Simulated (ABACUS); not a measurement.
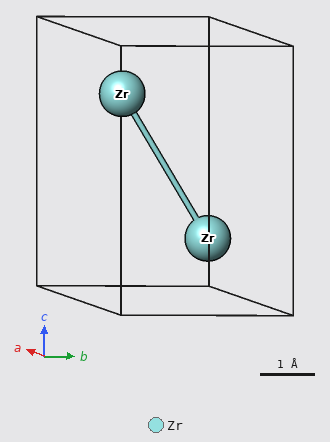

Figure 1. The input geometry (ball-and-stick view of the cell of the calculation, seen at an oblique angle). Near neighbours in the crystal (not all of them lie inside the picture): Zr has 12 Zr at 3.18 to 3.23 Å.

Band-structure run, with input and output: Zr

The run: band-structure run of Zr (P6₃/mmc, 2 atoms in the cell). Method and program: Kohn-Sham DFT of a periodic cell, PBE, PseudoDojo NC SR 0.5 PBE stringent, no spin polarisation (ABACUS 3.10.1).

The structure derives from an entry of the Crystallography Open Database. It belongs to a series of runs on one base structure; here: bands on the converged density.

Input
```
INPUT_PARAMETERS
suffix              Zr
calculation         nscf
basis_type          lcao
pseudo_dir          ./
orbital_dir         ./
symmetry            -1
dft_functional      pbe
ecutwfc             100.0
pseudo_rcut         10
nspin               1
nbands              22
ks_solver           genelpa
smearing_method     fd
smearing_sigma      0.00367493
scf_thr             1e-07
scf_nmax            100
mixing_type         broyden
mixing_beta         0.7
init_chg            file
out_band            1
```

File STRU
```
ATOMIC_SPECIES
Zr 91.2240 Zr.upf

NUMERICAL_ORBITAL
Zr_confined-atom_8au_3s2p2d1f.orb

LATTICE_CONSTANT
1.8897261246

LATTICE_VECTORS
3.2320000000 0.0000000000 0.0000000000
-1.6160000000 2.7989941050 0.0000000000
0.0000000000 0.0000000000 5.1470000000

ATOMIC_POSITIONS
Direct

Zr
0.0
2
0.6666666667 0.3333333333 0.7500000000 1 1 1
0.3333333333 0.6666666667 0.2500000000 1 1 1
```

File KPT
```
K_POINTS
12
Line
0.00000000 0.00000000 0.00000000 10 // G
0.50000000 0.00000000 0.00000000 10 // M
0.33333333 0.33333333 0.00000000 10 // K
0.00000000 0.00000000 0.00000000 10 // G
0.00000000 0.00000000 0.50000000 10 // A
0.50000000 0.00000000 0.50000000 10 // L
0.33333333 0.33333333 0.50000000 10 // H
0.00000000 0.00000000 0.50000000 1 // A
0.50000000 0.00000000 0.50000000 10 // L
0.50000000 0.00000000 0.00000000 1 // M
0.33333333 0.33333333 0.00000000 10 // K
0.33333333 0.33333333 0.50000000 1 // H
```

Launch command:
```bash
OMP_NUM_THREADS=1 mpirun -np 4 abacus > log
```

The program's output
```
ABACUS v3.10.1

               Atomic-orbital Based Ab-initio Computation at UStc

 ------------------------------------------------------------------------------------

 READING GENERAL INFORMATION
                           global_out_dir = OUT.Zr/
                           global_in_card = INPUT
                               pseudo_dir = ./
                              orbital_dir = ./
                                    DSIZE = 4
                                    GSIZE = 1

 READING UNITCELL INFORMATION
                                    ntype = 1
                  lattice constant (Bohr) = 1.88973
              lattice constant (Angstrom) = 1

 READING ATOM TYPE 1
                               atom label = Zr
                      L=0, number of zeta = 3
                      L=1, number of zeta = 2
                      L=2, number of zeta = 2
                      L=3, number of zeta = 1
             number of atom for this type = 2

                        TOTAL ATOM NUMBER = 2
DIRECT COORDINATES
    atom                   x                   y                   z     mag                  vx                  vy                  vz
taud_Zr1            0.6666666667        0.3333333333        0.7500000000  0.0000        0.0000000000        0.0000000000        0.0000000000
taud_Zr2            0.3333333333        0.6666666667        0.2500000000  0.0000        0.0000000000        0.0000000000        0.0000000000

                          Volume (Bohr^3) = 314.213
                             Volume (A^3) = 46.5615

 Lattice vectors: (Cartesian coordinate: in unit of a_0)
               +3.232                  +0                  +0
               -1.616            +2.79899                  +0
                   +0                  +0              +5.147
 Reciprocal vectors: (Cartesian coordinate: in unit of 2 pi/a_0)
            +0.309406           +0.178636                  -0
                   -0           +0.357271                  -0
                   +0                  -0           +0.194288
 The esolver type has been set to : ksdft_lcao

                PAO radial cut off (Bohr) = 10

 Read in pseudopotential file is Zr.upf
                     pseudopotential type = NC
          exchange-correlation functional = PBE
                 nonlocal core correction = 1
                        valence electrons = 12
                                     lmax = 2
                           number of zeta = 4
                     number of projectors = 6
                           L of projector = 0
                           L of projector = 0
                           L of projector = 1
                           L of projector = 1
                           L of projector = 2
                           L of projector = 2
     initial pseudo atomic orbital number = 20

 SETUP THE ELECTRONS NUMBER
            electron number of element Zr = 12
      total electron number of element Zr = 24
            AUTOSET number of electrons:  = 24
                           occupied bands = 12
                                   NLOCAL = 52
                                   NBANDS = 22
                                   NBANDS = 22
                                   NLOCAL = 52

%%%%%%%%%%%%%%%%%%%%%%%%%%%%%%%%%%%%%%%%%%%%%%%%%%%%%%%%%%%%%%%%%%%%%%%%%%%%%%%%%%%%%%%%%%%%%%%%%%%%%%%%%%
 Warning: the number of valence electrons in pseudopotential > 4 for Zr: [Kr] 4d2 5s2
 Pseudopotentials with additional electrons can yield (more) accurate outcomes, but may be less efficient.
 If you're confident that your chosen pseudopotential is appropriate, you can safely ignore this warning.
%%%%%%%%%%%%%%%%%%%%%%%%%%%%%%%%%%%%%%%%%%%%%%%%%%%%%%%%%%%%%%%%%%%%%%%%%%%%%%%%%%%%%%%%%%%%%%%%%%%%%%%%%%

 SETUP THE PLANE WAVE BASIS
 energy cutoff for charge/potential (unit:Ry) = 400
            fft grid for charge/potential = [ 40, 40, 64 ]
                        fft grid division = [ 5, 5, 4 ]
        big fft grid for charge/potential = [ 8, 8, 16 ]
                                     nbxx = 256
                                     nrxx = 25600

 SETUP PLANE WAVES FOR CHARGE/POTENTIAL
                    number of plane waves = 42487
                         number of sticks = 1039

 PARALLEL PW FOR CHARGE/POTENTIAL
     PROC   COLUMNS(POT)             PW
        1            259          10621
        2            259          10621
        3            261          10623
        4            260          10622
 --------------- sum -------------------
        4           1039          42487
                            number of |g| = 1837
                                  max |g| = 36.1792
                                  min |g| = 0.127643

----------- Double Check Mixing Parameters Begin ------------
mixing_type: broyden
mixing_beta: 0.7
mixing_gg0: 1
mixing_gg0_min: 0.1
mixing_ndim: 8
----------- Double Check Mixing Parameters End ------------

 SETUP K-POINTS
                                    nspin = 1
                                   nkstot = 93
K-POINTS DIRECT COORDINATES
 KPOINTS    DIRECT_X    DIRECT_Y    DIRECT_Z  WEIGHT
       1  0.00000000  0.00000000  0.00000000  1.0000
       2  0.05000000  0.00000000  0.00000000  1.0000
       3  0.10000000  0.00000000  0.00000000  1.0000
       4  0.15000000  0.00000000  0.00000000  1.0000
       5  0.20000000  0.00000000  0.00000000  1.0000
       6  0.25000000  0.00000000  0.00000000  1.0000
       7  0.30000000  0.00000000  0.00000000  1.0000
       8  0.35000000  0.00000000  0.00000000  1.0000
       9  0.40000000  0.00000000  0.00000000  1.0000
      10  0.45000000  0.00000000  0.00000000  1.0000
      11  0.50000000  0.00000000  0.00000000  1.0000
      12  0.48333333  0.03333333  0.00000000  1.0000
      13  0.46666667  0.06666667  0.00000000  1.0000
      14  0.45000000  0.10000000  0.00000000  1.0000
      15  0.43333333  0.13333333  0.00000000  1.0000
      16  0.41666666  0.16666666  0.00000000  1.0000
      17  0.40000000  0.20000000  0.00000000  1.0000
      18  0.38333333  0.23333333  0.00000000  1.0000
      19  0.36666666  0.26666666  0.00000000  1.0000
      20  0.35000000  0.30000000  0.00000000  1.0000
      21  0.33333333  0.33333333  0.00000000  1.0000
      22  0.30000000  0.30000000  0.00000000  1.0000
      23  0.26666666  0.26666666  0.00000000  1.0000
      24  0.23333333  0.23333333  0.00000000  1.0000
      25  0.20000000  0.20000000  0.00000000  1.0000
      26  0.16666666  0.16666666  0.00000000  1.0000
      27  0.13333333  0.13333333  0.00000000  1.0000
      28  0.10000000  0.10000000  0.00000000  1.0000
      29  0.06666667  0.06666667  0.00000000  1.0000
      30  0.03333333  0.03333333  0.00000000  1.0000
[... 63 further k points ...]

           k-point number in this process = 93
       minimum distributed K point number = 93

[... K-POINTS CARTESIAN COORDINATES: 93 rows ...]

[... K-POINTS DIRECT COORDINATES: 93 rows ...]

 SETUP PLANE WAVES FOR WAVE FUNCTIONS
     energy cutoff for wavefunc (unit:Ry) = 100
              fft grid for wave functions = [ 40, 40, 64 ]
                    number of plane waves = 6669
                         number of sticks = 301

 PARALLEL PW FOR WAVE FUNCTIONS
     PROC   COLUMNS(POT)             PW
        1             76           1668
        2             75           1667
        3             75           1667
        4             75           1667
 --------------- sum -------------------
        4            301           6669

 SET NONLOCAL PSEUDOPOTENTIAL PROJECTORS
 max number of nonlocal projetors among all species is 6

 -------------------------------------------
 NONSELF-CONSISTENT
 -------------------------------------------

 SETUP SEARCHING RADIUS FOR PROGRAM TO SEARCH ADJACENT ATOMS
                  longest orb rcut (Bohr) = 8
   longest nonlocal projector rcut (Bohr) = 1.58
                     search radius (Bohr) = 19.2
              searching radius is (Bohr)) = 19.2
         searching radius unit is (Bohr)) = 1.89
                         PeriodicBoundary = 1
                        Radius(unit:lat0) = 10.1
                                   glayer = [ 5, 5, 3 ]
                             glayer_minus = [ 4, 4, 2 ]

Find the coordinate range of the input atom(unit:lat0).
                                  min_tau = [ -19.4, -10.3, -9.01 ]
                                  max_tau = [ 21, 13.1, 14.2 ]
                                BoxNumber = [ 9, 9, 5 ]

 SETUP EXTENDED REAL SPACE GRID FOR GRID INTEGRATION
                          real space grid = [ 40, 40, 64 ]
                 big cell numbers in grid = [ 8, 8, 16 ]
             meshcell numbers in big cell = [ 5, 5, 4 ]
                        extended fft grid = [ 13, 13, 14 ]
                dimension of extened grid = [ 35, 35, 45 ]
                            UnitCellTotal = 75
              Atom number in sub-FFT-grid = 2
    Local orbitals number in sub-FFT-grid = 52
                                ParaV.nnr = 35490
                                 init_chg = file
 try to read charge from file
 Read in the charge density: OUT.Zr//Zr-CHARGE-DENSITY.restart

 LCAO ALGORITHM --------------- ION=   1  ELEC=   1--------------------------------
[... levels at 93 k points of this process ...]

 Density error is 0.00000000000
----------------------------------------------------------
     Energy           Rydberg                 eV
----------------------------------------------------------
 E_KohnSham     -202.4800659038      -2754.8826277069
 E_KS(sigma->0) -202.4790448230      -2754.8687351897
 E_Harris       -202.4800659038      -2754.8826277069
 E_band         -14.0522043210       -191.1900482254
 E_one_elec     -35.6743095230       -485.3738817287
 E_Hartree      27.3855479362        372.5994947851
 E_xc           -40.0518815563       -544.9338047873
 E_Ewald        -154.1373805990      -2097.1466509416
 E_entropy(-TS) -0.0020421616        -0.0277850344
 E_descf        0.0000000000         0.0000000000
 E_exx          0.0000000000         0.0000000000
 E_Fermi        1.0460121476         14.2317253846
----------------------------------------------------------

 charge density convergence is achieved
 final etot is -2754.8826277 eV
 EFERMI = 14.231725385 eV

 STATE ENERGY(eV) AND OCCUPATIONS    NSPIN == 1
 1/93 kpoint (Cartesian) = 0.0000 0.0000 0.0000 (1327 pws)
       1       -34.7266      0.0215054
       2       -34.5721      0.0215054
       3       -13.2516      0.0215054
       4       -12.3826      0.0215054
       5       -12.3826      0.0215054
       6       -12.2464      0.0215054
       7       -12.2412      0.0215054
       8       -12.2412      0.0215054
       9        8.49941      0.0215054
      10        11.0958      0.0215054
      11        15.0003    4.53464e-09
      12        15.0003    4.53464e-09
      13        15.1569    1.97921e-10
      14        15.3230    7.13824e-12
      15        15.7056    3.39642e-15
      16        15.7056    3.39642e-15
      17        16.2697    4.27837e-20
      18        16.2697    4.27837e-20
      19        18.5571    5.78747e-40
      20        18.5571    5.78747e-40
      21        23.3115    2.93015e-81
      22        24.9057        0.00000

 2/93 kpoint (Cartesian) = 0.015470 0.0089318 0.0000 (1331 pws)
       1       -34.7237      0.0215054
       2       -34.5709      0.0215054
       3       -13.2440      0.0215054
       4       -12.3996      0.0215054
       5       -12.3882      0.0215054
       6       -12.2590      0.0215054
       7       -12.2497      0.0215054
       8       -12.2434      0.0215054
       9        8.56914      0.0215054
      10        11.1609      0.0215054
      11        14.7757    4.05146e-07
      12        15.0647    1.25030e-09
      13        15.1668    1.62384e-10
      14        15.3420    4.88190e-12
      15        15.6406    1.24552e-14
      16        15.7647    1.03984e-15
      17        16.1820    2.46784e-19
      18        16.2056    1.54191e-19
      19        18.6049    2.22868e-40
      20        18.7946    5.00837e-42
      21        23.3260    2.18999e-81
      22        25.0713        0.00000

 3/93 kpoint (Cartesian) = 0.030941 0.017864 0.0000 (1337 pws)
       1       -34.7154      0.0215054
       2       -34.5675      0.0215054
       3       -13.2214      0.0215054
       4       -12.4491      0.0215054
       5       -12.4043      0.0215054
       6       -12.3100      0.0215054
       7       -12.2596      0.0215054
       8       -12.2499      0.0215054
       9        8.77433      0.0215054
      10        11.3467      0.0215054
      11        14.4421    0.000315578
      12        14.7682    4.70615e-07
      13        15.2566    2.69333e-11
      14        15.4388    7.05369e-13
      15        15.6097    2.31018e-14
      16        15.9408    3.07135e-17
      17        16.0062    8.30865e-18
      18        16.0354    4.63419e-18
      19        18.7271    1.93351e-41
      20        19.3685    5.18560e-47
      21        23.3411    1.61851e-81
      22        25.5382        0.00000

 4/93 kpoint (Cartesian) = 0.046411 0.026795 0.0000 (1341 pws)
       1       -34.7021      0.0215054
       2       -34.5623      0.0215054
       3       -13.1849      0.0215054
       4       -12.5261      0.0215054
       5       -12.4288      0.0215054
       6       -12.3880      0.0215054
       7       -12.2763      0.0215054
       8       -12.2607      0.0215054
       9        9.10294      0.0215054
      10        11.6213      0.0215054
      11        14.0868      0.0203829
      12        14.2571     0.00808457
      13        15.2048    7.59079e-11
      14        15.5717    4.93641e-14
      15        15.8046    4.68844e-16
      16        15.8116    4.07005e-16
      17        15.8867    9.06685e-17
      18        16.2292    9.60544e-20
      19        18.8818    8.75421e-43
      20        20.0989    2.35042e-53
      21        23.3017    3.56524e-81
      22        26.1973        0.00000

 5/93 kpoint (Cartesian) = 0.061881 0.035727 0.0000 (1341 pws)
       1       -34.6850      0.0215054
       2       -34.5562      0.0215054
       3       -13.1364      0.0215054
       4       -12.6231      0.0215054
       5       -12.4838      0.0215054
       6       -12.4588      0.0215054
       7       -12.2997      0.0215054
       8       -12.2750      0.0215054
       9        9.53195      0.0215054
      10        11.9144      0.0215054
      11        13.7292      0.0215044
      12        13.7768      0.0215030
      13        14.9739    7.68886e-09
      14        15.5534    7.12323e-14
      15        15.6132    2.15218e-14
      16        16.0025    8.94347e-18
      17        16.2337    8.77501e-20
      18        16.6215    3.76027e-23
      19        19.0344    4.14315e-44
      20        20.8918    3.04736e-60
      21        23.1785    4.18787e-80
      22        26.5996        0.00000

 6/93 kpoint (Cartesian) = 0.077351 0.044659 0.0000 (1339 pws)
       1       -34.6653      0.0215054
       2       -34.5500      0.0215054
       3       -13.0783      0.0215054
       4       -12.7304      0.0215054
       5       -12.5868      0.0215054
       6       -12.4910      0.0215054
       7       -12.3298      0.0215054
       8       -12.2916      0.0215054
       9        10.0174      0.0215054
      10        12.1012      0.0215054
      11        13.2358      0.0215054
      12        13.6005      0.0215053
      13        14.8401    1.11729e-07
      14        15.3100    9.26811e-12
      15        15.4233    9.60574e-13
      16        16.5364    2.06238e-22
      17        16.6622    1.66494e-23
      18        17.1027    2.48516e-27
      19        19.1651    3.03013e-45
      20        21.6951    3.21144e-67
      21        22.9866    1.94422e-78
      22        25.9908        0.00000

[... levels at 87 further k points ...]

 --------------------------------------------
 !FINAL_ETOT_IS -2754.882627706882 eV
 --------------------------------------------

 Output bands in file: OUT.Zr/BANDS_1.dat
```

Standard output
```
ABACUS v3.10.1

               Atomic-orbital Based Ab-initio Computation at UStc

 4,OpenMP thread number: 1,Total thread number: 4,Local thread limit: 192

%%%%%%%%%%%%%%%%%%%%%%%%%%%%%%%%%%%%%%%%%%%%%%%%%%%%%%%%%%%%%%%%%%%%%%%%%%%%%%%%%%%%%%%%%%%%%%%%%%%%%%%%%
 Warning: the number of valence electrons in pseudopotential > 4 for Zr: [Kr] 4d2 5s2
 Pseudopotentials with additional electrons can yield (more) accurate outcomes, but may be less efficient.
 If you're confident that your chosen pseudopotential is appropriate, you can safely ignore this warning.
%%%%%%%%%%%%%%%%%%%%%%%%%%%%%%%%%%%%%%%%%%%%%%%%%%%%%%%%%%%%%%%%%%%%%%%%%%%%%%%%%%%%%%%%%%%%%%%%%%%%%%%%%

 UNIFORM GRID DIM        : 40 * 40 * 64
 UNIFORM GRID DIM(BIG)   : 8 * 8 * 16
 ---------------------------------------------------------
 ---------------------------------------------------------
 SPIN    KPOINTS         PROCESSORS  THREADS     NBASE
 1       93              4           4           52
 ---------------------------------------------------------
 Use Systematically Improvable Atomic bases
 ---------------------------------------------------------
 ELEMENT ORBITALS        NBASE       NATOM       XC
 Zr      3s2p2d1f-8au    26          2
 ---------------------------------------------------------
 Initial plane wave basis and FFT box
 ---------------------------------------------------------
 -------------------------------------------
 NONSELF-CONSISTENT :
 -------------------------------------------
 START CHARGE      : file
 ITER       ETOT/eV          EDIFF/eV         DRHO     TIME/s
 GE1     -2.75488263e+03   0.00000000e+00   0.0000e+00   0.34
```

Summary

| quantity | value |
| --- | --- |
| outcome | converged |
| space group (tolerance 0.01 Å) | P6₃/mmc (194) |
| electrons treated | 24 |
| Fermi energy of the self-consistent step | 14.163 eV |
| hardware | 4 threads of AMD EPYC (Zen 5), 16 GiB of memory available, shared host |
| wall time | 0.7 s (CPU time 2.4 s) |
| peak memory | 0.4 GiB |

Remarks

Points of doubt noted for this run: home made orbitals.
